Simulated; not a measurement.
# CaSnO3 (R-3): how G0W0 depends on its starting point

Aim: G0W0 for CaSnO3 (R-3) on several starting functionals, at one mesh, band count and screening cutoff.

Main program and level: unnamed code; G0W0 on several functionals, plane waves, PAW.

### 1. Set-up

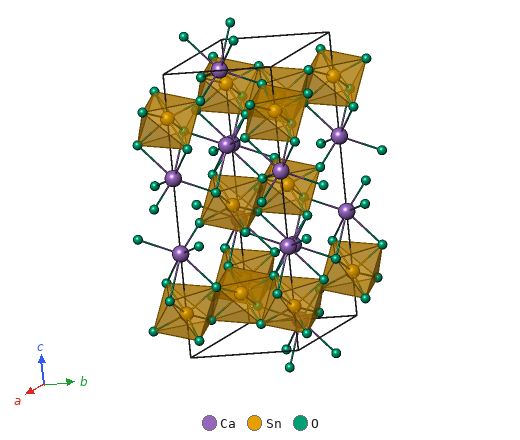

The cell as given, slightly off an axis (calcium purple, tin orange, oxygen teal). This picture shows the conventional cell, with its axes. Some periodic images of atoms are drawn too.

The cell and positions come from the Crystallography Open Database and are kept as given unless a step says otherwise. The default PAW set here is soft_2. Its files were made with PBE.

### 2. G0W0 on LDA

G0W0 replaces the xc potential by the self-energy, built once from these orbitals. Only a window of levels is corrected, while the sums run over the empty bands that the input names.

This step: G0W0 on LDA, plane waves, PAW.

Contents of input.yaml:

```yaml
crystal:
  lattice:
    - [2.7435189152, 1.5839713842, 5.0955018022]
    - [-2.7435189152, 1.5839713842, 5.0955018022]
    - [0.0, -3.1679427685, 5.0955018022]
  atoms:
    - { symbol: Ca, position: [0.633, 0.633, 0.633] }
    - { symbol: Ca, position: [0.367, 0.367, 0.367] }
    - { symbol: Sn, position: [0.8447, 0.8447, 0.8447] }
    - { symbol: Sn, position: [0.1553, 0.1553, 0.1553] }
    - { symbol: O, position: [0.8, 0.04, 0.447] }
    - { symbol: O, position: [0.04, 0.447, 0.8] }
    - { symbol: O, position: [0.447, 0.8, 0.04] }
    - { symbol: O, position: [0.2, 0.96, 0.553] }
    - { symbol: O, position: [0.96, 0.553, 0.2] }
    - { symbol: O, position: [0.553, 0.2, 0.96] }
kpoints:
  mp_grid: { grid: [4, 4, 4] }
hamiltonian:
  xc: lda
scf:
  occupations: { method: fixed }
gw:
  n_empty_bands: 853
  ecut_chi: 200.0
  qp_bands: [v3, c3]
  qp_kpoints: band_edges
  screening: { model: contour_deformation }
```

Command:

```sh
> dft run input.yaml --threads 3 --pin off --max-ram 64512MiB --backend cuda --events-out ev --progress --plain --runs-dir out --devices 1 --max-vram 24GiB  # rebuilt from the run's record
```

Numbers of over 12 decimals in the logs are rounded to 6 here.

What it wrote:

```text
GPUs: using 1 of 1 available (devices: 1).
Engine: dft, x86_64-unknown-linux-gnu
Pseudopotentials: kind: paw
Pseudopotential: Ca, paw, valence charge 10, recommended cutoff 420 eV (normal), Ca.paw
Pseudopotential: Sn, paw, valence charge 14, recommended cutoff 420 eV (normal), Sn.paw
Pseudopotential: O, paw, valence charge 6, recommended cutoff 420 eV (normal), O.paw
Functional definition: SPW92
  exchange = slater_x
  correlation = pw_c
device memory: the entry about to start is reckoned to put 3.6 GiB on a device that reports 59.7 GiB free (of which the cap on the GPU budget leaves the run 24.0 GiB)
GPU FFT provider: cuFFT
GPU libraries: cuBLAS 13.8.2, cuFFT 12.4.0, cuSOLVER 12.3.4
Crystal: 10 atoms, lattice volume = 132.860 Å³
Basis set: ecut = 420 eV, 2579 PW (Γ)
Bands: 52, of which v1, the nominal top of the filled ones, is band 42 counted from 1 (41 counted from 0)
Symmetry: 6 space group operations
Space group: R-3 (ITA 148), of the structure as read, at distance tolerance 5.1e-5 Å
k-points: 14 of 64
Non-local potential: Ca, projectors of the file, l = 0: 3, l = 1: 2, l = 2: 2
Non-local potential: Sn, projectors of the file, l = 0: 2, l = 1: 2, l = 2: 2, l = 3: 2
Non-local potential: O, projectors of the file, l = 0: 2, l = 1: 2, l = 2: 1
PAW form: soft (Blöchl's): semilocal exchange-correlation on the pseudo side does not see the compensation charge
PAW frozen core: Ca, regenerated for the run's functional, and the local potential with it (the file was generated under x = pbe(κ = 0.804, μ = 0.219515), c = pbe(β = 0.066725))
PAW frozen core: Sn, regenerated for the run's functional, and the local potential with it (the file was generated under x = pbe(κ = 0.804, μ = 0.219515), c = pbe(β = 0.066725))
PAW frozen core: O, regenerated for the run's functional, and the local potential with it (the file was generated under x = pbe(κ = 0.804, μ = 0.219515), c = pbe(β = 0.066725))
PAW one-centre angular grid: Ca, 110 points (default); XC on 64 Gauss nodes
PAW one-centre angular grid: Sn, 590 points (default); XC on 64 Gauss nodes
PAW one-centre angular grid: O, 110 points (default); XC on 64 Gauss nodes
Initial density: superposition of atomic densities (neutral atoms: chi_scale 0, normalization atom), corrected by the library's trained network
Initial wavefunctions: pseudopotential atomic-orbital guess
GPU buffer pool allocated for 91125 grid points (all kernels)
GPU transforms: local potential and band sums: pruned to the plane-wave sphere, on 45×45×45
Functional: x = slater, c = lda
SCF iter   1: F=—  HF=-18643.986096 eV  |F-HF|=—  |Δ(HF+E_count)|=         —  Δρ=1.64e-2  dr2=3.13e-1  ethr=1.77e-3  ⟨swp⟩=5.7  Hψ=2691  notcnv=0  defer=106
preconditioner: auto → Resta (q_TF=auto, 2.528 Å⁻¹)  ε∞=3.6  [insulator: Δε(μ)=3.115 eV  Ē_g=17.738 eV  n_scr=34 (ndim 8)  ℏωp=28.8 eV  f_vac=0.048  ε∞_Penn≈3.6]
SCF iter   2: F=—  HF=-18643.903733 eV  |F-HF|=—  |Δ(HF+E_count)|=   8.24e-2  Δρ=4.86e-3  dr2=1.25e-2  ethr=3.72e-4  ⟨swp⟩=2.0  Hψ=1107  notcnv=0  defer=111
SCF iter   3: F=—  HF=-18643.900025 eV  |F-HF|=—  |Δ(HF+E_count)|=   3.71e-3  Δρ=2.07e-3  dr2=3.33e-3  ethr=1.49e-5  ⟨swp⟩=2.7  Hψ=1348  notcnv=0  defer=112
SCF iter   4: F=—  HF=-18643.899282 eV  |F-HF|=—  |Δ(HF+E_count)|=   7.43e-4  Δρ=9.63e-4  dr2=8.19e-4  ethr=3.97e-6  ⟨swp⟩=1.9  Hψ=699  notcnv=0  defer=112
SCF iter   5: F=—  HF=-18643.899020 eV  |F-HF|=—  |Δ(HF+E_count)|=   2.62e-4  Δρ=2.07e-4  dr2=5.11e-5  ethr=9.75e-7  ⟨swp⟩=2.1  Hψ=1257  notcnv=0  defer=112
SCF iter   6: F=—  HF=-18643.899010 eV  |F-HF|=—  |Δ(HF+E_count)|=   9.55e-6  Δρ=2.55e-5  dr2=1.04e-6  ethr=6.08e-8  ⟨swp⟩=2.5  Hψ=1308  notcnv=0  defer=84
SCF iter   7: F=-18643.899010 eV  HF=-18643.899010 eV  |F-HF|=2.62e-10  |Δ(HF+E_count)|=   1.02e-7  Δρ=4.37e-6  dr2=3.25e-8  ethr=1.19e-10  ⟨swp⟩=14.9  Hψ=3671  notcnv=0
SCF 1 converged in 7 iterations: F = -18643.899010 eV  dr2 = 3.25e-8
  greatest PAW one-centre occupation: 0.998 electrons in one spin orbital (limit 2), on the Sn atom at site 3 (counted from 0), in its partial waves of l = 2
device memory: the entry about to start is reckoned to put 4.5 GiB (of the 4.6 GiB reckoned in all, the device holds 0.1 GiB already) on a device that reports 59.6 GiB free (of which the cap on the GPU budget leaves the run 24.0 GiB)
NSCF: frozen V_eff on 14 k-points
the band table was solved once the SCF had ended and its energy, with any forces and stress, was formed, with the checks that follow a solve (2875 applications of the Hamiltonian). They found nothing against the state; the energy, forces and stress were not computed again (output.eigenvalues in the input reference)
device memory: the entry about to start is reckoned to put 6.0 GiB on a device that reports 59.7 GiB free (of which the cap on the GPU budget leaves the run 24.0 GiB)
NSCF: frozen V_eff on 14 k-points
G₀W₀ screening: q 1/14
[... further progress lines ...]
device memory: the entry about to start is reckoned to put 1.1 GiB on a device that reports 66.5 GiB free (of which the cap on the GPU budget leaves the run 24.0 GiB)
NSCF: frozen V_eff on 1 k-points
device memory: the entry about to start is reckoned to put 1.1 GiB on a device that reports 66.5 GiB free (of which the cap on the GPU budget leaves the run 24.0 GiB)
NSCF: frozen V_eff on 1 k-points
device memory: the entry about to start is reckoned to put 1.1 GiB on a device that reports 66.5 GiB free (of which the cap on the GPU budget leaves the run 24.0 GiB)
NSCF: frozen V_eff on 1 k-points
SCF converged after 7 iterations
Free energy (F): -18643.899010 eV
Harris-Foulkes:  -18643.899010 eV  (|F-HF|=2.62e-10)
Internal energy: -18643.899010 eV  (E = F + TS)
E sigma→0 (E₀):  -18643.899010 eV
Fermi energy:    7.351563 eV
--- Per-component energies (eV) ---
  E_band       = -392.551379
  E_kinetic    = 1992.322725
  E_local      = -5371.677290  (includes V_loc(G=0)·N_el)
  E_nonlocal   = 384.648272
  E_hartree    = 2399.593378
  E_xc         = -1462.599989
  E_vxc        = -1097.516923  (∫ρ·V_xc dr)
  E_paw        = -10529.076309  (= ΣΔE_a)
  E_vpaw       = -1099.533841  (= ΣTr[D̂ρ^β])
  E_aug_tail   = 0.014891  (compensation charges beyond the density's cutoff)
  E_ewald      = -6059.122345
  E_core_change = 1.997657  (= ΣΔE_core)
  E_smearing   = -0.000000  (= −TS)
  E_closure    = 0.000000  (closes the sum)
  Σ components = -18643.899010   (vs F -18643.899010, Δ=0.00e0)
--- Band table (eV; the first three rows and the last of 14) ---
  k-point 0: bands = [... 38 lower, 6.9840, 7.0036, 7.0333, 7.0333, 10.6193, 13.8417, 14.0751, 14.0751, ... 6 higher]
  k-point 1: bands = [... 38 lower, 6.9715, 7.0465, 7.1306, 7.2427, 11.6545, 13.5907, 13.7833, 13.9021, ... 6 higher]
  k-point 2: bands = [... 38 lower, 7.0180, 7.1282, 7.1534, 7.1701, 12.8994, 13.4098, 13.8443, 13.8680, ... 6 higher]
  k-point 13: bands = [... 38 lower, 7.1451, 7.1451, 7.1512, 7.1512, 12.0188, 13.7407, 14.2604, 14.2604, ... 6 higher]
--- G₀W₀: contour deformation, 6 samples at zero and on the imaginary axis and 2 off it, 64 q-points, 853 empty bands' worth ---
  eigenvalues of the whole cell's RPA ε∞ on this k-mesh (on a slab, of 1 + 4πα/V) = 3.3995, 3.7821, 3.7821; static W/v taken at q = 0 is 0.273156
  bands read: the sum over 895 bands ends inside a degenerate multiplet in 1 slot, whose members it reads at an even weight; the widest, k=0: bands 895 to 896 (counted from 1) at 1/2 each
  gw.qp_kpoints: band_edges: 14 of 14 stored k-points solved, in 1 pass; an edge of the gap read off the rows below is read off those points alone
    ik  band        ε_KS         Σx   Σc(E_QP)       V_xc       Z   E_QP_lin       E_QP  E_QP is
     0    40      7.0036   -25.7752     4.2599   -20.5762  0.7565     6.0526     6.0647  root
     0    41      7.0333   -25.9221     4.1496   -20.8041  0.7592     6.0523     6.0650  root
     0    42      7.0333   -25.9221     4.1496   -20.8041  0.7592     6.0523     6.0650  root
     0    43     10.6193   -11.4257    -3.6293   -15.9957  0.8268    11.5655    11.5600  root
     0    44     13.8417    -7.6479    -5.0355   -14.6201  0.8142    15.8288    15.7785  root
     0    45     14.0751    -8.4121    -5.2254   -15.6936  0.8095    16.1912    16.1311  root
     1    40      7.0465   -25.9675     4.2678   -20.7243  0.7581     6.0580     6.0711  root
     1    41      7.1306   -25.8931     4.2582   -20.6620  0.7571     6.1446     6.1577  root
     1    42      7.2427   -26.2851     4.1567   -21.1753  0.7590     6.2777     6.2896  root
     1    43     11.6545   -12.7015    -3.6896   -17.4485  0.8154    12.7199    12.7119  root
     1    44     13.5907    -7.4443    -4.8848   -14.1380  0.8203    15.4397    15.3997  root
     1    45     13.7833    -8.6133    -5.0706   -15.6142  0.8130    15.7622    15.7137  root
     2    40      7.1282   -26.1134     4.3176   -20.8138  0.7567     6.1330     6.1463  root
     2    41      7.1534   -25.9231     4.3093   -20.6202  0.7576     6.1462     6.1599  root
     2    42      7.1701   -25.7592     4.3825   -20.3773  0.7555     6.1567     6.1708  root
     2    43     12.8994   -12.8554    -4.2651   -18.4519  0.8070    14.2474    14.2308  root
     2    44     13.4098    -9.3512    -4.7809   -15.8114  0.8174    15.1204    15.0889  root
     2    45     13.8443    -8.3821    -5.1241   -15.4995  0.8102    15.8924    15.8377  root
     3    40      6.9694   -25.9194     4.1627   -20.8191  0.7585     6.0200     6.0319  root
     3    41      7.1841   -26.0701     4.2043   -20.8917  0.7582     6.1972     6.2100  root
     3    42      7.3408   -26.3368     4.2364   -21.1354  0.7585     6.3634     6.3757  root
     3    43     11.7504   -12.7344    -3.7903   -17.6392  0.8153    12.8740    12.8649  root
     3    44     13.4312    -7.2693    -4.8601   -13.9197  0.8223    15.2600    15.2216  root
     3    45     13.8930    -8.4450    -5.1300   -15.5661  0.8118    15.9377    15.8840  root
[...]
12    44     13.3026   -10.7599    -4.7207   -17.1213  0.8118    14.9725    14.9430  root
    12    45     13.6936    -8.0672    -4.8837   -14.7592  0.8158    15.5430    15.5019  root
    13    40      7.1451   -26.0513     4.1626   -20.9156  0.7602     6.1593     6.1720  root
    13    41      7.1512   -26.3075     4.2190   -21.1229  0.7581     6.1730     6.1856  root
    13    42      7.1512   -26.3075     4.2190   -21.1229  0.7581     6.1730     6.1856  root
    13    43     12.0188   -13.6685    -3.9625   -18.8346  0.8108    13.2335    13.2222  root
    13    44     13.7407   -10.6704    -4.0812   -15.8761  0.8129    14.8778    14.8652  root
    13    45     14.2604    -8.4317    -5.3539   -15.9282  0.8064    16.4730    16.4030  root
```

The job ended after 86 s (1 × NVIDIA H100 80GB HBM3 (shared by 3 runs) with 3 threads of AMD EPYC 7R13 (Zen 3), shared host; peak memory 3.5 GiB; 2.8 min of CPU time).

This step gave:

- bands summed: 895
- RPA ε∞ on this mesh (eigenvalues): 3.399, 3.782, 3.782
- plane waves in the screening matrix: 851
- q-points in the mesh: 64
- G0W0 gap on the mesh: 5.184 eV
- k of the valence top: 0, 0.25, 0.25
- k of the conduction bottom: 0, 0, 0
- starting gap on the mesh: 3.268 eV
- Z at the valence top: 0.7585
- Z at the conduction bottom: 0.8268
- least direct G0W0 gap on the computed points: 5.495 eV

The gap on the mesh goes from 3.27 eV to 5.18 eV, a correction of +1.92 eV. Between the two edge states, bare exchange in place of the xc potential would open the gap by 9.77 eV, and correlation takes back 7.87 eV.

(Continued in part 2 of 2.)

[Paths, hosts, dates, memory and timing lines, banners, echoed tables and standing remarks are left out of the program output.]

[Logs are printed without paths, hosts, clocks, repeated set-up lines and the standing remarks that a program may print on its own settings, such as how far it seeks lower states.]

[Runs of the session that timed out or met a known fault of the program may be left out.]

[Cells called generated may have been cut or substituted from an entry of the Crystallography Open Database or the Materials Project.]

[Hosts, paths, dates, database ids (printed as entryN), source tags and the programs' standing remarks are cut or masked in the printed files.]
